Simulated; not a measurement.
**GeNH₂+ (triplet): one geometry, many settings**

Aim: run GeNH₂+ (triplet) at one geometry under a spread of methods and options, and see what each costs and gives.

Computed with an electronic-structure code, Gaussian basis. Level: the settings change from run to run.

34 further runs of the same task are left out: 12 for a known fault of the program, 7 that didn't finish, 15 set aside as unsound or not needed.

**1. The geometry**

The geometry is a PBE0/def2-TZVP stationary point (not a proven minimum) of the parent state, kept for this charge and spin. No spin-orbit coupling is included. The filled d shell of Ge may be among the frozen orbitals whatever the setting's name suggests; the logs give the count.

4 atoms, charge 1, spin multiplicity 3.

Atoms are counted from 1 here; the program's logs count them from 0.

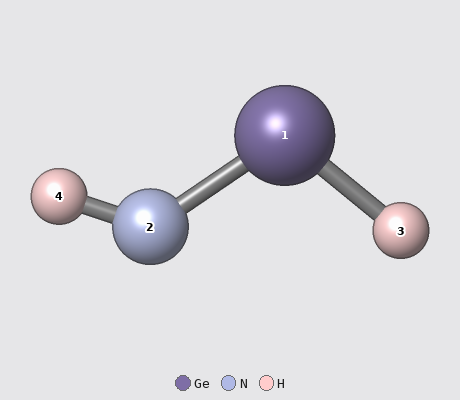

The structure; germanium purple, nitrogen light blue, hydrogen pink; atoms are numbered from 1 in the order of the file.

Geometry (Å):

```
Ge    0.00000   -0.05058    0.28769
N     0.00000    0.19917   -1.40679
H     0.00000    1.38560    0.94861
H     0.00000   -0.50805   -2.13267
```

**2. MP2 on UHF/cc-pVDZ**

File in.yaml:

```yaml
crystal:
  periodic: [false, false, false]
  atoms:
    - {symbol: Ge, position_ang: [0.000000, -0.050581, 0.287692]}
    - {symbol: N, position_ang: [0.000000, 0.199167, -1.406789]}
    - {symbol: H, position_ang: [0.000000, 1.385599, 0.948607]}
    - {symbol: H, position_ang: [0.000000, -0.508046, -2.132666]}
basis:
  gaussian: {orbitals: cc-pVDZ}
total_charge: 1
magnetization: {spin_polarized: true, initial_magnetization: 2}
correlation: {method: mp2, electrons: valence}
```

Started as:

```console
dft run in.yaml --threads 1 --pin off --events-out ev --progress --plain --max-ram 2393MiB
```

Standard output:

```text
Functional definition: HF
  name "HF"
  cite "Fock, Z. Phys. 61, 126 (1930) doi:10.1007/BF01340294"
  parent pbe
  exchange = exact_x
  correlation = 0
551 factors; integrals over basis functions are off by at most 1.2e-3 eV
mean field evaluation 1: about -57972.1261 eV, gradient 2.7e1 eV
mean field evaluation 2: about -57972.1282 eV, gradient 2.7e1 eV
mean field evaluation 4: about -57975.8445 eV, gradient 2.1e0 eV
mean field evaluation 8: about -57975.9256 eV, gradient 2.5e-1 eV
mean field evaluation 16: about -57975.2969 eV, gradient 3.0e-1 eV
mean field evaluation 32: about -57975.9153 eV, gradient 9.5e-1 eV
mean field -57975.93056770 eV, -2130.5761508657 hartree, gradient 2.8e-6 eV, S^2 2.039446; 7 other end points of the search recorded, 0 dependent functions left out
10 core orbitals not correlated: weight in the atoms' cores, before any rotation towards them, 1.000 or more for the frozen orbitals, at most 0.000 for the correlated occupied ones
reference -57975.93056770 eV, -2130.5761508657 hartree; 11, 9 occupied and 30, 32 virtual orbitals, 551 factors
second order -5.58279944 eV of doubles, -0.00000000 eV of singles
Total energy: -57981.51336713 eV, -2130.7813149609 hartree
```

Wall time 1.3 s (1 thread of Intel Xeon 6975P-C, shared host).

From the report: ⟨S²⟩ of the determinant 2.039 (pure triplet: 2.00).

**3. BCCD on UHF/cc-pVDZ**

in.yaml, as its differences from that of step 2:

```diff
@@ -11,2 +11,2 @@
 magnetization: {spin_polarized: true, initial_magnetization: 2}
-correlation: {method: mp2, electrons: valence}
+correlation: {method: bccd, electrons: valence}
```

The command is unchanged.

Standard output:

```text
Functional definition: HF
  name "HF"
  cite "Fock, Z. Phys. 61, 126 (1930) doi:10.1007/BF01340294"
  parent pbe
  exchange = exact_x
  correlation = 0
551 factors; integrals over basis functions are off by at most 1.2e-3 eV
mean field evaluation 1: about -57972.1261 eV, gradient 2.7e1 eV
mean field evaluation 2: about -57972.1282 eV, gradient 2.7e1 eV
mean field evaluation 4: about -57975.8445 eV, gradient 2.1e0 eV
mean field evaluation 8: about -57975.9256 eV, gradient 2.5e-1 eV
mean field evaluation 16: about -57975.8427 eV, gradient 2.1e0 eV
mean field evaluation 32: about -57975.9306 eV, gradient 2.2e-5 eV
mean field evaluation 64: about -57975.8423 eV, gradient 6.0e-1 eV
mean field evaluation 96: about -57975.2989 eV, gradient 1.4e-3 eV
mean field evaluation 128: about -57975.2981 eV, gradient 1.2e-1 eV
mean field evaluation 160: about -57971.4546 eV, gradient 2.3e-4 eV
mean field evaluation 192: about -57971.7127 eV, gradient 4.4e-4 eV
mean field evaluation 224: about -57973.2477 eV, gradient 5.8e0 eV
mean field evaluation 256: about -57974.1535 eV, gradient 1.1e1 eV
mean field -57975.93056770 eV, -2130.5761508657 hartree, gradient 2.8e-6 eV, S^2 2.039446; 10 other end points of the search recorded, 0 dependent functions left out
determinant -57975.93056770 eV, -2130.5761508657 hartree, with singles and doubles -57982.35500684 eV, -2130.8122446495 hartree
determinant -57975.29892976 eV, -2130.5529385995 hartree, with singles and doubles -57981.73206427 eV, -2130.7893519322 hartree
determinant -57973.26703073 eV, -2130.4782676877 hartree, with singles and doubles -57979.76411120 eV, -2130.7170309908 hartree
determinant -57972.99315979 eV, -2130.4682031161 hartree, with singles and doubles -57979.81314623 eV, -2130.7188329950 hartree
10 core orbitals not correlated: weight in the atoms' cores, before any rotation towards them, 1.000 or more for the frozen orbitals, at most 0.000 for the correlated occupied ones
reference -57975.93056770 eV, -2130.5761508657 hartree; 11, 9 occupied and 30, 32 virtual orbitals, 551 factors
second order -5.58279944 eV of doubles, -0.00000000 eV of singles
cycle   1  -6.40518119 eV  change    1.9e-2 eV  update   1.0e-2
cycle   2  -6.40661972 eV  change   -1.4e-3 eV  update   2.8e-3
cycle   3  -6.40611086 eV  change    5.1e-4 eV  update   1.3e-3
cycle   4  -6.40535129 eV  change    7.6e-4 eV  update   5.9e-4
cycle   5  -6.40561915 eV  change   -2.7e-4 eV  update   3.4e-4
cycle   6  -6.40565953 eV  change   -4.0e-5 eV  update   1.5e-4
cycle   7  -6.40564544 eV  change    1.4e-5 eV  update   7.2e-5
cycle   8  -6.40564065 eV  change    4.8e-6 eV  update   3.7e-5
cycle   9  -6.40563384 eV  change    6.8e-6 eV  update   1.7e-5
Total energy: -57982.33620154 eV, -2130.8115535674 hartree
```

Wall time 4.8 s (1 thread of Intel Xeon 6975P-C, shared host).

From the report: ⟨S²⟩ of the determinant 2.039 (pure triplet: 2.00); correlation -6.4056 eV; largest double amplitude 0.06.

**4. NEVPT4(SD)(4,3)/STO-3G**

in.yaml, as its differences from that of step 3:

```diff
@@ -8,5 +8,6 @@
 basis:
-  gaussian: {orbitals: cc-pVDZ}
+  gaussian: {orbitals: STO-3G}
 total_charge: 1
-magnetization: {spin_polarized: true, initial_magnetization: 2}
-correlation: {method: bccd, electrons: valence}
+magnetization: {spin_polarized: false, initial_magnetization: 2}
+correlation: {method: fic_nevpt4_sd, electrons: valence, active_space: {window: {electrons: 4, orbitals: 3}}}
+scf: {lower_state_search: light}
```

Launched as before.

Standard output:

```text
Functional definition: HF
  name "HF"
  cite "Fock, Z. Phys. 61, 126 (1930) doi:10.1007/BF01340294"
  parent pbe
  exchange = exact_x
  correlation = 0
270 factors; integrals over basis functions are off by at most 3.2e-5 eV
mean field evaluation 1: about -57314.9238 eV, gradient 1.9e1 eV
mean field evaluation 2: about -57314.9425 eV, gradient 1.9e1 eV
mean field evaluation 4: about -57316.6979 eV, gradient 2.6e0 eV
mean field evaluation 8: about -57316.8038 eV, gradient 2.5e-1 eV
mean field evaluation 16: about -57315.0763 eV, gradient 1.3e1 eV
mean field evaluation 32: about -57316.7331 eV, gradient 1.3e0 eV
mean field evaluation 64: about -57316.3461 eV, gradient 2.8e-1 eV
mean field -57316.80836402 eV, -2106.3538566498 hartree, gradient 2.5e-6 eV, S^2 2.000000; 8 other end points of the search recorded, 0 dependent functions left out
reference -57316.80836402 eV, -2106.3538566498 hartree; 21, 19 occupied and 4, 6 virtual orbitals, 270 factors
state -57316.80836402 eV, -2106.3538566498 hartree
state -57316.80836402 eV, -2106.3538566498 hartree; corrected -57319.32092029 eV, -2106.4461913894 hartree
WARN: 1 active orbitals are nearly empty or full. The corrections depend on them more than the energy does, and are more stable in an active space without them
Total energy: -57319.32092029 eV, -2106.4461913894 hartree
```

It took 0.78 s on 1 thread of Intel Xeon 6975P-C, shared host.

From the report: 4 determinants; active occupations 2.00, 1.00, 1.00. The report marks this result as in doubt.

**5. BCCD on UHF/6-31G***

File in.yaml:

```yaml
crystal:
  periodic: [false, false, false]
  atoms:
    - {symbol: Ge, position_ang: [0.000000, -0.050581, 0.287692]}
    - {symbol: N, position_ang: [0.000000, 0.199167, -1.406789]}
    - {symbol: H, position_ang: [0.000000, 1.385599, 0.948607]}
    - {symbol: H, position_ang: [0.000000, -0.508046, -2.132666]}
basis:
  gaussian: {orbitals: "6-31G*"}
total_charge: 1
magnetization: {spin_polarized: true, initial_magnetization: 2}
correlation: {method: bccd, electrons: valence}
```

Launched as before.

Standard output:

```text
Functional definition: HF
  name "HF"
  cite "Fock, Z. Phys. 61, 126 (1930) doi:10.1007/BF01340294"
  parent pbe
  exchange = exact_x
  correlation = 0
510 factors; integrals over basis functions are off by at most 7.5e-4 eV
mean field evaluation 1: about -57964.8872 eV, gradient 2.8e1 eV
mean field evaluation 2: about -57964.8879 eV, gradient 2.8e1 eV
mean field evaluation 4: about -57968.6478 eV, gradient 2.3e0 eV
mean field evaluation 8: about -57968.7340 eV, gradient 1.9e-1 eV
mean field evaluation 16: about -57964.8888 eV, gradient 2.8e1 eV
mean field evaluation 32: about -57968.0954 eV, gradient 2.1e-6 eV
mean field evaluation 64: about -57966.4846 eV, gradient 5.7e0 eV
mean field evaluation 96: about -57965.8671 eV, gradient 7.6e-1 eV
mean field evaluation 128: about -57963.6675 eV, gradient 4.2e0 eV
mean field evaluation 160: about -57965.6317 eV, gradient 2.5e0 eV
mean field evaluation 192: about -57965.3426 eV, gradient 6.7e0 eV
mean field evaluation 224: about -57966.0540 eV, gradient 2.2e-1 eV
mean field -57968.73682041 eV, -2130.3117855292 hartree, gradient 1.6e-6 eV, S^2 2.038845; 9 other end points of the search recorded, 0 dependent functions left out
determinant -57968.73682041 eV, -2130.3117855292 hartree, with singles and doubles -57978.70369226 eV, -2130.6780613137 hartree
determinant -57968.09537250 eV, -2130.2882127532 hartree, with singles and doubles -57978.07925296 eV, -2130.6551135928 hartree
determinant -57966.05651053 eV, -2130.2132859577 hartree, with singles and doubles -57976.13662141 eV, -2130.5837232000 hartree
determinant -57965.79523029 eV, -2130.2036840861 hartree, with singles and doubles -57976.18597296 eV, -2130.5855368360 hartree
10 core orbitals not correlated: weight in the atoms' cores, before any rotation towards them, 1.000 or more for the frozen orbitals, at most 0.000 for the correlated occupied ones
reference -57968.73682041 eV, -2130.3117855292 hartree; 11, 9 occupied and 33, 35 virtual orbitals, 510 factors
second order -9.58327579 eV of doubles, -0.00000000 eV of singles
cycle   1  -9.93578532 eV  change    3.1e-2 eV  update   1.1e-2
cycle   2  -9.93555729 eV  change    2.3e-4 eV  update   2.8e-3
cycle   3  -9.93540014 eV  change    1.6e-4 eV  update   1.5e-3
cycle   4  -9.93448116 eV  change    9.2e-4 eV  update   7.1e-4
cycle   5  -9.93461399 eV  change   -1.3e-4 eV  update   4.2e-4
cycle   6  -9.93488035 eV  change   -2.7e-4 eV  update   1.9e-4
cycle   7  -9.93473291 eV  change    1.5e-4 eV  update   8.8e-5
cycle   8  -9.93479877 eV  change   -6.6e-5 eV  update   4.4e-5
cycle   9  -9.93476792 eV  change    3.1e-5 eV  update   2.1e-5
cycle  10  -9.93476474 eV  change    3.2e-6 eV  update   8.8e-6
Total energy: -57978.67158516 eV, -2130.6768813994 hartree
```

Wall time 4.9 s (1 thread of Intel Xeon 6975P-C, shared host).

From the report: ⟨S²⟩ of the determinant 2.039 (pure triplet: 2.00); correlation -9.9348 eV; largest double amplitude 0.06.

**6. CISD/cc-pVDZ**

in.yaml, as its differences from that of step 5:

```diff
@@ -8,5 +8,6 @@
 basis:
-  gaussian: {orbitals: "6-31G*"}
+  gaussian: {orbitals: cc-pVDZ}
 total_charge: 1
-magnetization: {spin_polarized: true, initial_magnetization: 2}
-correlation: {method: bccd, electrons: valence}
+magnetization: {spin_polarized: false, initial_magnetization: 2}
+correlation: {active_space: {ras: {orbitals: [4, 2, 30], electrons: 10, max_holes: 2, max_particles: 2}, fixed_orbitals: true}}
+scf: {lower_state_search: off}
```

The command is unchanged.

Standard output:

```text
Functional definition: HF
  name "HF"
  cite "Fock, Z. Phys. 61, 126 (1930) doi:10.1007/BF01340294"
  parent pbe
  exchange = exact_x
  correlation = 0
these checks for a lower state are left out or cut short: stability, starts, cluster_reference, orbital_swaps, neighbouring_geometries, increment
551 factors; integrals over basis functions are off by at most 1.2e-3 eV
mean field evaluation 1: about -57963.1763 eV, gradient 5.5e1 eV
mean field evaluation 2: about -57963.1788 eV, gradient 5.5e1 eV
mean field evaluation 4: about -57974.4447 eV, gradient 6.8e0 eV
mean field evaluation 8: about -57975.5897 eV, gradient 5.1e-1 eV
mean field evaluation 16: about -57975.6581 eV, gradient 4.9e-5 eV
mean field -57975.65805383 eV, -2130.5661361660 hartree, gradient 1.4e-6 eV, S^2 2.000000; 0 other end points of the search recorded, 0 dependent functions left out
reference -57975.65805383 eV, -2130.5661361660 hartree; 21, 19 occupied and 30, 32 virtual orbitals, 551 factors
state -57981.46247257 eV, -2130.7794446203 hartree
Total energy: -57981.46247257 eV, -2130.7794446203 hartree
Checks for a lower state left out: stability, starts, cluster_reference, orbital_swaps, neighbouring_geometries, increment
```

It took 1.3 s on 1 thread of Intel Xeon 6975P-C, shared host.

From the report: 66,472 determinants.

(Continued in part 2 of 2.)
